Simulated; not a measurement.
# Structure of Pb

Pb, hexagonal, space group P6₃/mmc (No. 194), a = 3.473 Å and c = 5.725 Å. Cell and atoms were relaxed with PBEsol.

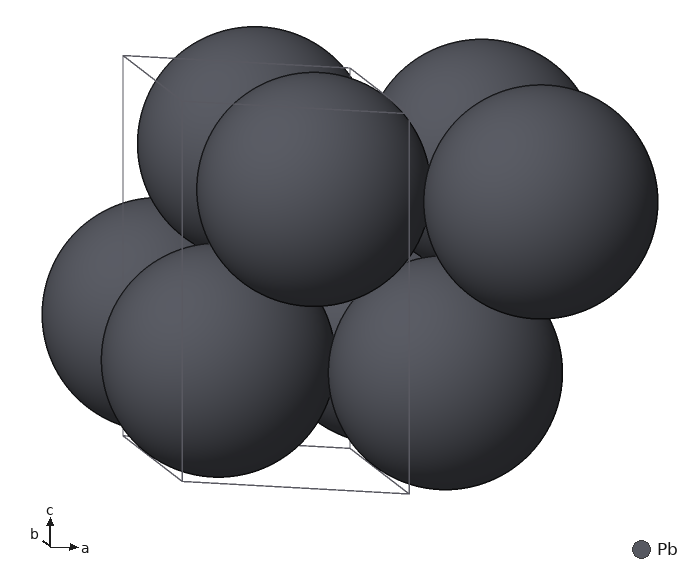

Balls are drawn so that nearest neighbours touch.

Around each Pb lie twelve Pb, at the corners of an anticuboctahedron, 3.47–3.49 Å away.

With 2 formula units in a cell of 59.8 Å³ the density is 11.51 g/cm³. This is not the usual form of Pb, which has the space group Fm3̄m.

Measured cost: 6.1 s on 4 threads of Arm Neoverse V1, shared host (cell relaxation, PBEsol, Pb, 2 atoms, k-mesh 15×15×8, cutoff 420 eV).
